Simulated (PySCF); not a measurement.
Single-point calculation, with input and output: C₂H₄AlCl

- system: C₂H₄AlCl
- method: B2PLYP/def2-SVP, RKS (PySCF 2.14.0)

A bond length was changed on purpose from its optimised value.

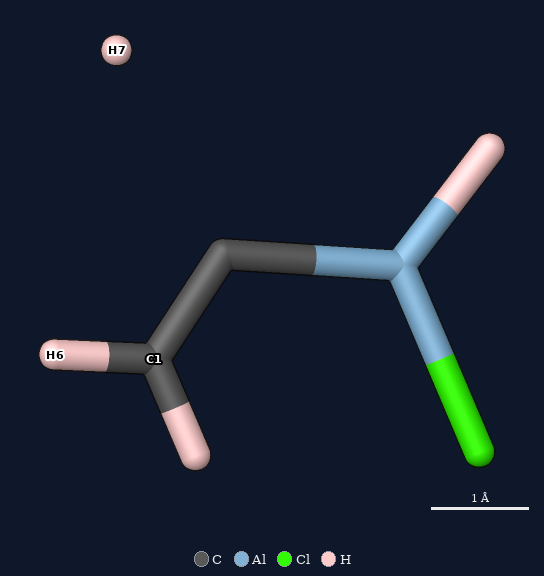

The structure as given in the input (stick view, seen at a tilt; atoms are numbered from 1 in the order of the input). Sticks mark near contacts. Bond lengths as drawn: Al–C 1.93 Å, Al–Cl 2.10 Å, Al–H 1.58 Å, C–C 1.34 Å and C–H 1.09 Å.

**Input (job.py)**
```python
from pyscf import gto, dft, mp

molecule = gto.Mole()
molecule.atom = '''
C     -2.430054     1.427286    -1.994022
C     -0.887848    -0.131550    -0.745102
Al    -1.220440    -3.752643    -1.005128
Cl    -4.137799    -5.110978    -3.340074
H     -3.933709     0.721473    -3.204203
H     -2.271884     3.474237    -1.873080
H      2.318316     1.768784     1.834546
H      0.495809    -5.760477     0.372293
'''
molecule.verbose = 4
molecule.unit = 'bohr'
molecule.charge = 0
molecule.basis = 'def2-svp'
molecule.max_memory = 1860
molecule.build()

calc0 = dft.RKS(molecule, xc='0.53*HF + 0.47*B88, 0.73*LYP')
calc0.grids.level = 5
calc0.conv_tol = 1e-10
calc0.kernel()
if not calc0.converged:
    calc0 = calc0.newton().run(calc0.mo_coeff, calc0.mo_occ)

pt = mp.MP2(calc0, frozen=12).run()
e_final = calc0.e_tot + 0.27 * pt.e_corr
print('PT2 part  %.8f' % (0.27 * pt.e_corr))
print(f'total energy: {e_final:.8f} hartree')
```

Run on 1 thread of Intel Xeon @ 2.70GHz, 189 GiB of memory available, shared host.

Run as:
```bash
OMP_NUM_THREADS=1 python job.py
```

**Output**
```
PySCF version 2.14.0

[INPUT] num. atoms = 8
[INPUT] num. electrons = 46
[INPUT] charge = 0
[INPUT] spin (= nelec alpha-beta = 2S) = 0
[INPUT] symmetry False subgroup None
[INPUT] Mole.unit = bohr
[INPUT] Symbol           X                Y                Z      unit          X                Y                Z       unit  Magmom
[INPUT]  1 C     -1.285929198105   0.755287224665  -1.055191000473 AA   -2.430054000000   1.427286000000  -1.994022000000 Bohr   0.0
[INPUT]  2 C     -0.469828928361  -0.069613262097  -0.394290998211 AA   -0.887848000000  -0.131550000000  -0.745102000000 Bohr   0.0
[INPUT]  3 Al    -0.645829035295  -1.985813156318  -0.531890831658 AA   -1.220440000000  -3.752643000000  -1.005128000000 Bohr   0.0
[INPUT]  4 Cl    -2.189628934168  -2.704613083113  -1.767491043586 AA   -4.137799000000  -5.110978000000  -3.340074000000 Bohr   0.0
[INPUT]  5 H     -2.081629157191   0.381787069894  -1.695591206761 AA   -3.933709000000   0.721473000000  -3.204203000000 Bohr   0.0
[INPUT]  6 H     -1.202229238654   1.838487045735  -0.991191250230 AA   -2.271884000000   3.474237000000  -1.873080000000 Bohr   0.0
[INPUT]  7 H      1.226799994911   0.936000183840   0.970799935584 AA    2.318316000000   1.768784000000   1.834546000000 Bohr   0.0
[INPUT]  8 H      0.262370823769  -3.048313152429   0.197008971385 AA    0.495809000000  -5.760477000000   0.372293000000 Bohr   0.0

nuclear repulsion = 169.480350830827
number of shells = 40
number of NR pGTOs = 148
number of NR cGTOs = 84
basis = def2-svp
ecp = {}

******** <class 'pyscf.dft.rks.RKS'> ********
method = RKS
initial guess = minao
damping factor = 0
level_shift factor = 0
DIIS = <class 'pyscf.scf.diis.CDIIS'>
diis_start_cycle = 1
diis_space = 8
diis_damp = 0
SCF conv_tol = 1e-10
SCF conv_tol_grad = None
SCF max_cycles = 50
direct_scf = True
direct_scf_tol = 1e-13
XC library pyscf.dft.libxc version 7.0.0
    S. Lehtola, C. Steigemann, M. J.T. Oliveira, and M. A.L. Marques.,  SoftwareX 7, 1–5 (2018)
XC functionals = 0.53*HF + 0.47*B88, 0.73*LYP
    A. D. Becke.,  Phys. Rev. A 38, 3098 (1988)
    C. Lee, W. Yang, and R. G. Parr.,  Phys. Rev. B 37, 785 (1988)
    B. Miehlich, A. Savin, H. Stoll, and H. Preuss.,  Chem. Phys. Lett. 157, 200 (1989)
radial grids:
    Treutler-Ahlrichs [JCP 102, 346 (1995); DOI:10.1063/1.469408] (M4) radial grids

becke partition: Becke, JCP 88, 2547 (1988); DOI:10.1063/1.454033
pruning grids: <function nwchem_prune>
grids dens level: 5
symmetrized grids: False
atomic radii adjust function: <function treutler_atomic_radii_adjust>
small_rho_cutoff = 0
Set gradient conv threshold to 1e-05
Initial guess from minao.
tot grids = 266216
init E= -780.338625747808
  HOMO = -0.237450466052957  LUMO = -0.136305687635188  gap/eV = 2.75229
cycle= 1 E= -780.27970101884  delta_E= 0.0589  |g|= 0.285  |ddm|= 2.69
  HOMO = -0.287405817180434  LUMO = -0.081882176570764  gap/eV = 5.59258
cycle= 2 E= -780.30056791451  delta_E= -0.0209  |g|= 0.188  |ddm|= 0.651
  HOMO = -0.282170125309003  LUMO = -0.0758727963861143  gap/eV = 5.61364
cycle= 3 E= -780.310924901157  delta_E= -0.0104  |g|= 0.0273  |ddm|= 0.292
  HOMO = -0.282382015795227  LUMO = -0.0733251576908414  gap/eV = 5.68873
cycle= 4 E= -780.311210409397  delta_E= -0.000286  |g|= 0.0149  |ddm|= 0.0578
  HOMO = -0.281519704479524  LUMO = -0.0727445046495392  gap/eV = 5.68106
cycle= 5 E= -780.311294265618  delta_E= -8.39e-05  |g|= 0.00424  |ddm|= 0.0204
  HOMO = -0.281284577194876  LUMO = -0.0721570617468141  gap/eV = 5.69065
cycle= 6 E= -780.311299222587  delta_E= -4.96e-06  |g|= 0.0031  |ddm|= 0.00709
  HOMO = -0.281426856001988  LUMO = -0.0723327780360492  gap/eV = 5.68974
cycle= 7 E= -780.311302753443  delta_E= -3.53e-06  |g|= 0.000671  |ddm|= 0.00365
  HOMO = -0.281479013251594  LUMO = -0.0723294176108329  gap/eV = 5.69125
cycle= 8 E= -780.311302973351  delta_E= -2.2e-07  |g|= 0.000118  |ddm|= 0.00112
  HOMO = -0.281446309487682  LUMO = -0.0722943957320052  gap/eV = 5.69131
cycle= 9 E= -780.311302984721  delta_E= -1.14e-08  |g|= 3.4e-05  |ddm|= 0.000303
  HOMO = -0.281451249587558  LUMO = -0.0722973719977609  gap/eV = 5.69137
cycle= 10 E= -780.311302985294  delta_E= -5.73e-10  |g|= 7.42e-06  |ddm|= 5.7e-05
  HOMO = -0.281451993561483  LUMO = -0.0722979378233313  gap/eV = 5.69137
cycle= 11 E= -780.311302985324  delta_E= -2.97e-11  |g|= 1.55e-06  |ddm|= 1.47e-05
  HOMO = -0.281451755177768  LUMO = -0.0722977483170135  gap/eV = 5.69137
```

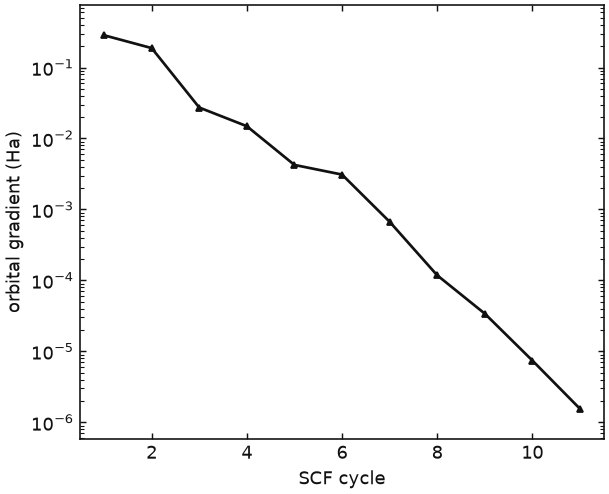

Convergence of the self-consistent field: orbital gradient against the SCF cycle. The residual falls at every step.

```
Extra cycle  E= -780.311302985326  delta_E= -2.05e-12  |g|= 1.23e-06  |ddm|= 3.58e-06
converged SCF energy = -780.311302985326

******** <class 'pyscf.mp.mp2.RMP2'> ********
nocc = 11, nmo = 72
frozen orbitals 12
E(RMP2) = -780.926933573568  E_corr = -0.615630588242287
E(SCS-RMP2) = -780.931294268774  E_corr = -0.619991283448745
E_corr(same-spin) = -0.137037025894615
E_corr(oppo-spin) = -0.478593562347672
PT2 part  -0.16622026
total energy: -780.47752324 hartree
```

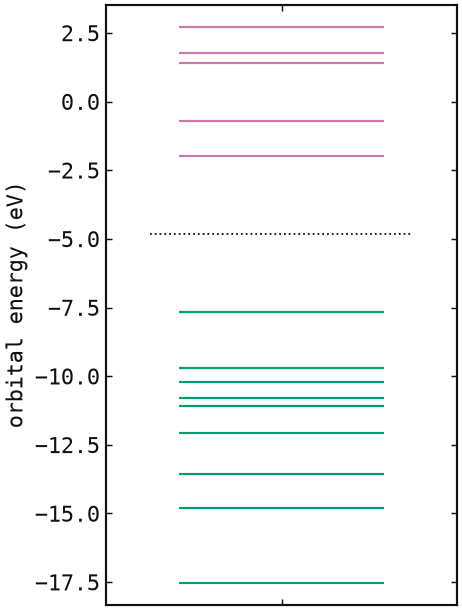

Orbital energies near the frontier; the dotted line parts filled from empty levels, and levels within 0.02 eV of each other stand side by side. Highest filled −7.66 eV, lowest empty −1.97 eV, 5.69 eV apart.

**Summary**

| quantity | value |
| --- | --- |
| outcome | converged |
| total energy | −780.477523 hartree |
| SCF energy | −780.311303 hartree |
| basis functions | 84 |
| HOMO | −7.66 eV |
| LUMO | −1.97 eV |
| dipole moment | 1.31 D |
| wall time | 16 s |
| peak memory | 0.43 GiB |
